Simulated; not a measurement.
# GaP: band edges against volume, part 3 of 4

How does the volume move the gap of GaP? The cell was relaxed beforehand at this level; its volume lies 3.3 % under that of the starting entry.

DFT LDA, scalar-relativistic, plane waves, PAW.

So far, gap (eV): step 5 (effective masses, V/V0 1.06) 1.13; step 8 (V/V0 1.03) 1.20; step 11 (V/V0 0.97) 1.29.

### Step 12. Another volume, V/V0 0.94

The next volume of the series.

The cell differs from the one that the last finished run ended in (a 3.760 → 3.721 Å, b 3.760 → 3.721 Å, c 6.205 → 6.137 Å).

input.yaml

```yaml
crystal:
  lattice:
    - [3.7214429618, -2.796e-07, 0.0]
    - [-1.8607212387, 3.2228642835, 0.0]
    - [0.0, 0.0, 6.1371780223]
  atoms:
    - { symbol: Ga, position: [0.6666666667, 0.3333333333, 0.5001076863] }
    - { symbol: Ga, position: [0.3333333333, 0.6666666667, 0.0001076863] }
    - { symbol: P, position: [0.6666666667, 0.3333333333, 0.8738923137] }
    - { symbol: P, position: [0.3333333333, 0.6666666667, 0.3738923137] }
kpoints:
  mp_grid: { grid: [9, 9, 4] }
hamiltonian:
  xc: lda
scf:
  occupations: { method: gaussian, width: 0.02 }
output:
  forces: true
  stress: true
  eigenvalues: true
relax:
  adjacent_minimum: "off"
  f_tol: 0.001
  max_steps: 60
  cell: { stress_tol: 0.02, fix: [volume] }
```

The run is started by

```console
> dft run input.yaml --threads 4 --pin off --max-ram 8192MiB --backend cpu --events-out ev --progress --plain --runs-dir out
```

Numbers of over 12 decimals in the logs are rounded to 6 here.

The log of the run:

```text
[...]
Crystal: 4 atoms, lattice volume = 73.608 Å³
Basis set: ecut = 420 eV, 1425 PW (Γ)
Bands: 22, of which v1, the nominal top of the filled ones, is band 18 counted from 1 (17 counted from 0)
Symmetry: 12 space group operations
[...]
k-points: 36 of 324 (time reversal used)
[...]
cell:  # Å, volume = 73.6075 Å³
    - [3.719325, -2.794751183427262e-7, 2.1178316338903593e-19]
    - [-1.859662, 3.221030, 0]
    - [3.492599505666431e-19, 0, 6.144168]
  atoms:
    - { symbol: Ga, position: [0.666667, 0.333333, 0.500419] }
    - { symbol: Ga, position: [0.333333, 0.666667, 0.000419176] }
    - { symbol: P, position: [0.666667, 0.333333, 0.873581] }
    - { symbol: P, position: [0.333333, 0.666667, 0.373581] }
[key lines of the parts left out:]
SCF converged after 5 iterations
Free energy (F): -8867.412399 eV
Fermi energy:    8.864303 eV
P = ⅓ Tr σ = 6.3634 GPa (63.634 kbar)
```

It took 5.2 s on 4 threads of Arm Neoverse V2, shared host; peak memory 0.36 GiB.

The steps of the relaxation:

```
step  energy less that of the first step (eV)  largest force component (eV/Å)  pressure (GPa)  volume (Å³)
   1                                   0.0000                          0.0254            6.37        73.61
   2                                  -0.0001                          0.0071            6.36        73.61
   3                                  -0.0001                          0.0001            6.36        73.61
  4*                                  -0.0001                          0.0001            6.36        73.61
```

Relaxation steps marked * repeat the geometry before them on a plane-wave basis chosen anew for their cell, so energy and pressure can jump there.

The run keeps the 12 symmetry operations that it works with, so distortions that break them were not tested.

```
conventional cell, symmetrised  before  after  change
                         a (Å)   3.721  3.719  -0.1 %
                         b (Å)   3.721  3.719  -0.1 %
                         c (Å)   6.137  6.144  +0.1 %
              volume (Å³/atom)   18.40  18.40  -0.0 %
```

Final coordinates:

```xyz
4
Lattice="3.7193 0.0000 0.0000 -1.8597 3.2210 0.0000 0.0000 0.0000 6.1442" Properties=species:S:1:pos:R:3 pbc="T T T"
Ga    1.8597    1.0737    3.0747
Ga    0.0000    2.1474    0.0026
P     1.8597    1.0737    5.3674
P     0.0000    2.1474    2.2953
```

The cell shrank by 0.0 % in volume.

### Step 13. Bands over the whole zone, band mesh 18×18×8, V/V0 0.94

input.yaml

```yaml
crystal:
  lattice:
    - [3.7193253968, -2.795e-07, 0.0]
    - [-1.8596624564, 3.2210304183, 0.0]
    - [0.0, 0.0, 6.1441683078]
  atoms:
    - { symbol: Ga, position: [0.6666666667, 0.3333333333, 0.5004191761] }
    - { symbol: Ga, position: [0.3333333333, 0.6666666667, 0.0004191761] }
    - { symbol: P, position: [0.6666666667, 0.3333333333, 0.8735808239] }
    - { symbol: P, position: [0.3333333333, 0.6666666667, 0.3735808239] }
kpoints:
  mp_grid: { grid: [9, 9, 4] }
  band_path:
    path:
      - [[0.0, 0.0, 0.0], [0.5, 0.0, 0.0], [0.33333333, 0.33333333, 0.0], [0.0, 0.0, 0.0], [0.0, 0.0, 0.5], [0.5, 0.0, 0.5], [0.33333333, 0.33333333, 0.5], [0.0, 0.0, 0.5]]
      - [[0.5, 0.0, 0.5], [0.5, 0.0, 0.0]]
      - [[0.33333333, 0.33333333, 0.5], [0.33333333, 0.33333333, 0.0]]
    npoints: 8
hamiltonian:
  xc: lda
scf:
  occupations: { method: gaussian, width: 0.01 }
  n_extra_bands: 10
output:
  eigenvalues: true
  boltztrap: { nscf_kmesh: [18, 18, 8] }
checkpoint:
  read: start.run
  write: ck
  compress: false
  write_wavefunctions: false
  write_every: 100000
```

The log of the run:

```text
[...]
Crystal: 4 atoms, lattice volume = 73.608 Å³
Basis set: ecut = 420 eV, 1425 PW (Γ)
Bands: 28, of which v1, the nominal top of the filled ones, is band 18 counted from 1 (17 counted from 0)
Symmetry: 12 space group operations
[...]
k-points: 36 of 324 (time reversal used)
[...]
--- Band table (eV; the first three rows and the last of 36) ---
  k-point 0: bands = [... 14 lower, 6.8073, 7.9818, 8.2298, 8.2298, 9.6923, 10.6133, 11.6997, 11.6997, ... 6 higher]
  k-point 1: bands = [... 14 lower, 6.9721, 6.9721, 7.9593, 7.9593, 9.9002, 11.3050, 11.9300, 11.9300, ... 6 higher]
  k-point 2: bands = [... 14 lower, 7.4169, 7.4169, 7.4169, 7.4169, 10.5058, 10.5058, 12.5303, 12.5303, ... 6 higher]
  k-point 35: bands = [... 14 lower, 3.6615, 3.6615, 6.2143, 6.2143, 10.6386, 10.6386, 12.7964, 12.7964, ... 6 higher]
[key lines of the parts left out:]
SCF converged after 2 iterations
Free energy (F): -8867.412399 eV
Fermi energy:    8.864434 eV
```

It took 8.2 s on 4 threads; peak memory 0.45 GiB.

Electronic bands along the path, in eV, zero at the Fermi level of the run; v1 is the highest filled band, c1 the lowest empty one:

```
    point     v4     v3     v2     v1    c1    c2    c3    c4
        Γ  -2.06  -0.88  -0.64  -0.64  0.83  1.75  2.83  2.83
        M  -5.42  -3.77  -3.55  -2.02  0.60  2.33  2.98  3.83
        K  -6.01  -4.24  -4.24  -3.96  1.07  4.68  4.68  6.13
        Γ  -2.06  -0.88  -0.64  -0.64  0.83  1.75  2.83  2.83
        A  -1.45  -1.45  -1.45  -1.45  1.64  1.64  3.67  3.67
        L  -3.13  -3.13  -3.05  -3.05  0.91  0.91  2.14  2.14
        H  -5.20  -5.20  -2.65  -2.65  1.77  1.77  3.93  3.93
        A  -1.45  -1.45  -1.45  -1.45  1.64  1.64  3.67  3.67
jump to L  -3.13  -3.13  -3.05  -3.05  0.91  0.91  2.14  2.14
        M  -5.42  -3.77  -3.55  -2.02  0.60  2.33  2.98  3.83
jump to H  -5.20  -5.20  -2.65  -2.65  1.77  1.77  3.93  3.93
        K  -6.01  -4.24  -4.24  -3.96  1.07  4.68  4.68  6.13
```

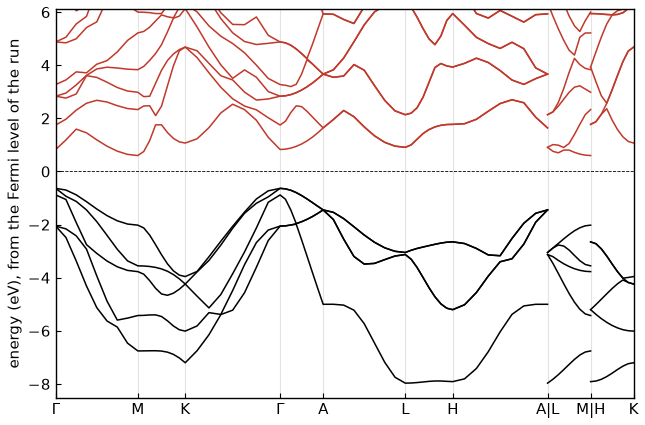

Electronic bands along the path; lines of filled and empty bands in two colours.

The path shows an indirect gap of 1.24 eV (valence top at Γ, conduction bottom at M). The least direct gap is 1.46 eV.

### Step 14. Curvature at the band edges, V/V0 0.94

input.yaml, the sections that differ from step 13:

```yaml
kpoints:
  mp_grid: { grid: [9, 9, 4] }
output:
  eigenvalues: true
  eigenstates:
    kpoints:
      - [0.0, -0.5, 0.0]
      - [0.004735592, -0.502367796, 0.0]
      - [0.0, -0.495898857, 0.0]
      - [0.0, -0.5, 0.007822998]
      - [0.003348569, -0.498774338, 0.0]
      - [0.00334857, -0.504574231, 0.0]
      - [0.003348569, -0.501674284, 0.005531695]
      - [0.003348569, -0.501674284, -0.005531695]
      [... 204 more points cut here ...]
# crystal, hamiltonian, scf, checkpoint: as in step 13
```

The log of the run:

```text
[...]
Crystal: 4 atoms, lattice volume = 73.608 Å³
Basis set: ecut = 420 eV, 1425 PW (Γ)
Bands: 28, of which v1, the nominal top of the filled ones, is band 18 counted from 1 (17 counted from 0)
Symmetry: 12 space group operations
[...]
k-points: 36 of 324 (time reversal used)
[...]
--- Band table (eV; the first three rows and the last of 36) ---
  k-point 0: bands = [... 14 lower, 6.8073, 7.9818, 8.2298, 8.2298, 9.6923, 10.6133, 11.6997, 11.6997, ... 6 higher]
  k-point 1: bands = [... 14 lower, 6.9721, 6.9721, 7.9593, 7.9593, 9.9002, 11.3050, 11.9300, 11.9300, ... 6 higher]
  k-point 2: bands = [... 14 lower, 7.4169, 7.4169, 7.4169, 7.4169, 10.5058, 10.5058, 12.5303, 12.5303, ... 6 higher]
  k-point 35: bands = [... 14 lower, 3.6615, 3.6615, 6.2143, 6.2143, 10.6386, 10.6386, 12.7964, 12.7964, ... 6 higher]
[key lines of the parts left out:]
SCF converged after 2 iterations
Free energy (F): -8867.412399 eV
Fermi energy:    8.864434 eV
```

Wall time 8 s (4 threads); peak memory 0.46 GiB.

At V/V0 = 0.94 the gap is 1.24 eV, from Γ to M, against 1.29 eV (Γ to M) at 0.97.

### Step 15. Another volume, V/V0 0.9

The next volume of the series.

The cell differs from the one that the last finished run ended in (a 3.719 → 3.668 Å, b 3.719 → 3.668 Å, c 6.144 → 6.049 Å).

input.yaml

```yaml
crystal:
  lattice:
    - [3.6678895741, -2.756e-07, 0.0]
    - [-1.8339445484, 3.1764856872, 0.0]
    - [0.0, 0.0, 6.0488610233]
  atoms:
    - { symbol: Ga, position: [0.6666666667, 0.3333333333, 0.5001076863] }
    - { symbol: Ga, position: [0.3333333333, 0.6666666667, 0.0001076863] }
    - { symbol: P, position: [0.6666666667, 0.3333333333, 0.8738923137] }
    - { symbol: P, position: [0.3333333333, 0.6666666667, 0.3738923137] }
kpoints:
  mp_grid: { grid: [9, 9, 4] }
hamiltonian:
  xc: lda
scf:
  occupations: { method: gaussian, width: 0.02 }
output:
  forces: true
  stress: true
  eigenvalues: true
relax:
  adjacent_minimum: "off"
  f_tol: 0.001
  max_steps: 60
  cell: { stress_tol: 0.02, fix: [volume] }
```

The log of the run:

```text
[...]
Crystal: 4 atoms, lattice volume = 70.475 Å³
Basis set: ecut = 420 eV, 1365 PW (Γ)
Bands: 22, of which v1, the nominal top of the filled ones, is band 18 counted from 1 (17 counted from 0)
Symmetry: 12 space group operations
[...]
k-points: 36 of 324 (time reversal used)
[...]
--- Relaxed structure (4 steps of the walk, 4 accepted, 1 SCFs on fresh bases) ---
[...]
cell:  # Å, volume = 70.4753 Å³
    - [3.663938, -2.752877797731719e-7, 0]
    - [-1.831969, 3.173064, 0]
    - [0, 0, 6.061914]
  atoms:
    - { symbol: Ga, position: [0.666667, 0.333333, 0.500682] }
    - { symbol: Ga, position: [0.333333, 0.666667, 0.000682233] }
    - { symbol: P, position: [0.666667, 0.333333, 0.873318] }
    - { symbol: P, position: [0.333333, 0.666667, 0.373318] }
[key lines of the parts left out:]
SCF converged after 5 iterations
Free energy (F): -8867.235675 eV
Fermi energy:    9.464431 eV
P = ⅓ Tr σ = 11.9184 GPa (119.184 kbar)
```

Elapsed: 6.4 s, on 4 threads; peak memory 0.36 GiB.

### Step 16. Band mesh and path, band mesh 18×18×8, V/V0 0.9

input.yaml

```yaml
crystal:
  lattice:
    - [3.663938493, -2.753e-07, 0.0]
    - [-1.8319690081, 3.1730639505, 0.0]
    - [0.0, 0.0, 6.0619138771]
  atoms:
    - { symbol: Ga, position: [0.6666666667, 0.3333333333, 0.5006822333] }
    - { symbol: Ga, position: [0.3333333333, 0.6666666667, 0.0006822333] }
    - { symbol: P, position: [0.6666666667, 0.3333333333, 0.8733177667] }
    - { symbol: P, position: [0.3333333333, 0.6666666667, 0.3733177667] }
kpoints:
  mp_grid: { grid: [9, 9, 4] }
  band_path:
    path:
      - [[0.0, 0.0, 0.0], [0.5, 0.0, 0.0], [0.33333333, 0.33333333, 0.0], [0.0, 0.0, 0.0], [0.0, 0.0, 0.5], [0.5, 0.0, 0.5], [0.33333333, 0.33333333, 0.5], [0.0, 0.0, 0.5]]
      - [[0.5, 0.0, 0.5], [0.5, 0.0, 0.0]]
      - [[0.33333333, 0.33333333, 0.5], [0.33333333, 0.33333333, 0.0]]
    npoints: 8
hamiltonian:
  xc: lda
scf:
  occupations: { method: gaussian, width: 0.01 }
  n_extra_bands: 10
output:
  eigenvalues: true
  boltztrap: { nscf_kmesh: [18, 18, 8] }
checkpoint:
  read: start.run
  write: ck
  compress: false
  write_wavefunctions: false
  write_every: 100000
```

The log of the run:

```text
[...]
Crystal: 4 atoms, lattice volume = 70.475 Å³
Basis set: ecut = 420 eV, 1365 PW (Γ)
Bands: 28, of which v1, the nominal top of the filled ones, is band 18 counted from 1 (17 counted from 0)
Symmetry: 12 space group operations
[...]
k-points: 36 of 324 (time reversal used)
[...]
--- Band table (eV; the first three rows and the last of 36) ---
  k-point 0: bands = [... 14 lower, 7.3632, 8.5797, 8.8673, 8.8673, 10.4562, 11.5698, 12.2917, 12.2917, ... 6 higher]
  k-point 1: bands = [... 14 lower, 7.5364, 7.5364, 8.5789, 8.5789, 10.6645, 12.1384, 12.5284, 12.5284, ... 6 higher]
  k-point 2: bands = [... 14 lower, 8.0046, 8.0046, 8.0046, 8.0046, 11.2745, 11.2745, 13.1461, 13.1461, ... 6 higher]
  k-point 35: bands = [... 14 lower, 4.0246, 4.0246, 6.7188, 6.7188, 11.2887, 11.2887, 13.3649, 13.3649, ... 6 higher]
[key lines of the parts left out:]
SCF converged after 2 iterations
Free energy (F): -8867.235675 eV
Fermi energy:    9.464570 eV
```

Wall time 7.8 s (4 threads); peak memory 0.43 GiB.

The electronic bands at the labelled points (eV, zero at the Fermi level of the run; v1 is the highest filled band, c1 the lowest empty one):

```
    point     v4     v3     v2     v1    c1    c2    c3    c4
        Γ  -2.10  -0.89  -0.60  -0.60  0.99  2.10  2.83  2.83
        M  -5.66  -3.91  -3.72  -2.07  0.56  2.46  2.98  3.82
        K  -6.29  -4.42  -4.42  -4.13  0.92  4.91  4.91  6.21
        Γ  -2.10  -0.89  -0.60  -0.60  0.99  2.10  2.83  2.83
        A  -1.46  -1.46  -1.46  -1.46  1.81  1.81  3.68  3.68
        L  -3.24  -3.24  -3.15  -3.15  0.94  0.94  2.09  2.09
        H  -5.44  -5.44  -2.75  -2.75  1.82  1.82  3.90  3.90
        A  -1.46  -1.46  -1.46  -1.46  1.81  1.81  3.68  3.68
jump to L  -3.24  -3.24  -3.15  -3.15  0.94  0.94  2.09  2.09
        M  -5.66  -3.91  -3.72  -2.07  0.56  2.46  2.98  3.82
jump to H  -5.44  -5.44  -2.75  -2.75  1.82  1.82  3.90  3.90
        K  -6.29  -4.42  -4.42  -4.13  0.92  4.91  4.91  6.21
```

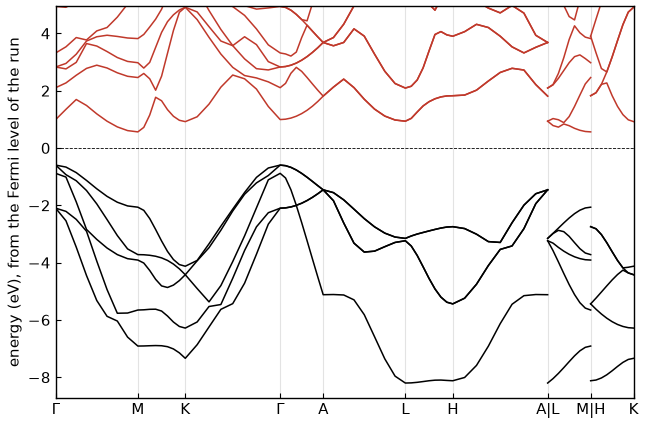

Electronic bands along the path; lines of filled and empty bands in two colours.

On this path the gap is indirect, 1.16 eV, with the valence top at Γ and the conduction bottom at M. The least direct gap is 1.59 eV.

### Step 17. Effective masses, V/V0 0.9

input.yaml, the sections that differ from step 16:

```yaml
kpoints:
  mp_grid: { grid: [9, 9, 4] }
output:
  eigenvalues: true
  eigenstates:
    kpoints:
      - [0.0, -0.5, 0.0]
      - [0.004665071, -0.502332535, 0.0]
      - [0.0, -0.49595993, 0.0]
      - [0.0, -0.5, 0.007718268]
      - [0.003298703, -0.49879259, 0.0]
      - [0.003298704, -0.504506113, 0.0]
      - [0.003298704, -0.501649352, 0.00545764]
      - [0.003298704, -0.501649352, -0.00545764]
      [... 204 more points cut here ...]
# crystal, hamiltonian, scf, checkpoint: as in step 16
```

The log of the run:

```text
[...]
Crystal: 4 atoms, lattice volume = 70.475 Å³
Basis set: ecut = 420 eV, 1365 PW (Γ)
Bands: 28, of which v1, the nominal top of the filled ones, is band 18 counted from 1 (17 counted from 0)
Symmetry: 12 space group operations
[...]
k-points: 36 of 324 (time reversal used)
[...]
--- Band table (eV; the first three rows and the last of 36) ---
  k-point 0: bands = [... 14 lower, 7.3632, 8.5797, 8.8673, 8.8673, 10.4562, 11.5698, 12.2917, 12.2917, ... 6 higher]
  k-point 1: bands = [... 14 lower, 7.5364, 7.5364, 8.5789, 8.5789, 10.6645, 12.1384, 12.5284, 12.5284, ... 6 higher]
  k-point 2: bands = [... 14 lower, 8.0046, 8.0046, 8.0046, 8.0046, 11.2745, 11.2745, 13.1461, 13.1461, ... 6 higher]
  k-point 35: bands = [... 14 lower, 4.0246, 4.0246, 6.7188, 6.7188, 11.2887, 11.2887, 13.3649, 13.3649, ... 6 higher]
[key lines of the parts left out:]
SCF converged after 2 iterations
Free energy (F): -8867.235675 eV
Fermi energy:    9.464570 eV
```

The job ended after 7.8 s (4 threads; peak memory 0.45 GiB).

Principal masses from central differences at 0.008 and 0.03 1/Å; none where several bands meet, where no mass tensor could be fitted or where the gap at the point is too small for a parabola. Band extrema:

```
      band          point      k1      k2      k3  valleys in the zone  degeneracy  E - E_VBM (eV)  direct gap there (eV)  m1 (m_e)  m2 (m_e)  m3 (m_e)  DOS mass of one valley (m_e)  conductivity mass (m_e)  non-parabolicity (1/eV)
conduction              M       0    -0.5       0                    3           1           1.159                  2.628      0.12      1.13      1.28                         0.559                      0.3                     0.23
conduction  (0,0.41,0.34)       0  0.4069  0.3364                   12           1           1.268                  3.255     0.162     0.275      1.21                         0.378                    0.282                        -
conduction              K  0.3333  0.3333       0                    2           1           1.518                  5.046     0.255     0.431     0.431                         0.362                     0.35                        -
   valence              Γ       0       0       0                    1           2               0                  1.589         -         -         -                             -                        -                        -
```

At V/V0 = 0.9 the gap is 1.16 eV, from Γ to M, against 1.24 eV (Γ to M) at 0.94.

### Step 18. Another volume, V/V0 0.85

The next volume of the series.

The cell differs from the one that the last finished run ended in (a 3.664 → 3.599 Å, b 3.664 → 3.599 Å, c 6.062 → 5.935 Å).

input.yaml

```yaml
crystal:
  lattice:
    - [3.5986675218, -2.704e-07, 0.0]
    - [-1.7993335267, 3.1165376289, 0.0]
    - [0.0, 0.0, 5.9347042131]
  atoms:
    - { symbol: Ga, position: [0.6666666667, 0.3333333333, 0.5001076863] }
    - { symbol: Ga, position: [0.3333333333, 0.6666666667, 0.0001076863] }
    - { symbol: P, position: [0.6666666667, 0.3333333333, 0.8738923137] }
    - { symbol: P, position: [0.3333333333, 0.6666666667, 0.3738923137] }
kpoints:
  mp_grid: { grid: [9, 9, 4] }
hamiltonian:
  xc: lda
scf:
  occupations: { method: gaussian, width: 0.02 }
output:
  forces: true
  stress: true
  eigenvalues: true
relax:
  adjacent_minimum: "off"
  f_tol: 0.001
  max_steps: 60
  cell: { stress_tol: 0.02, fix: [volume] }
```

The log of the run:

```text
[...]
Crystal: 4 atoms, lattice volume = 66.560 Å³
Basis set: ecut = 420 eV, 1291 PW (Γ)
Bands: 22, of which v1, the nominal top of the filled ones, is band 18 counted from 1 (17 counted from 0)
Symmetry: 12 space group operations
[...]
k-points: 36 of 324 (time reversal used)
[...]
cell:  # Å, volume = 66.5600 Å³
    - [3.591597, -2.698841217805062e-7, 2.5982905290385647e-19]
    - [-1.795798, 3.110414, -1.9428353692583043e-19]
    - [4.2849430586602906e-19, -1.225754988590074e-19, 5.958094]
  atoms:
    - { symbol: Ga, position: [0.666667, 0.333333, 0.501116] }
    - { symbol: Ga, position: [0.333333, 0.666667, 0.00111574] }
    - { symbol: P, position: [0.666667, 0.333333, 0.872884] }
    - { symbol: P, position: [0.333333, 0.666667, 0.372884] }
[key lines of the parts left out:]
SCF converged after 4 iterations
Free energy (F): -8866.840833 eV
Fermi energy:    10.295905 eV
P = ⅓ Tr σ = 20.7989 GPa (207.989 kbar)
```

Elapsed: 6.4 s, on 4 threads; peak memory 0.41 GiB; 23 s of CPU time.

The relaxation ends with a largest force component of 2.1e-5 eV/Å.

(Continued in part 4 of 4.)

[Launcher and loader lines and one remark on files are left out of these logs.]

[Logs are printed without paths, hosts, clocks, repeated set-up lines and the standing remarks that a program may print on its own settings, such as how far it seeks lower states.]

[Hosts, paths, dates, database ids (printed as entryN), source tags and the programs' standing remarks are cut or masked in the printed files.]
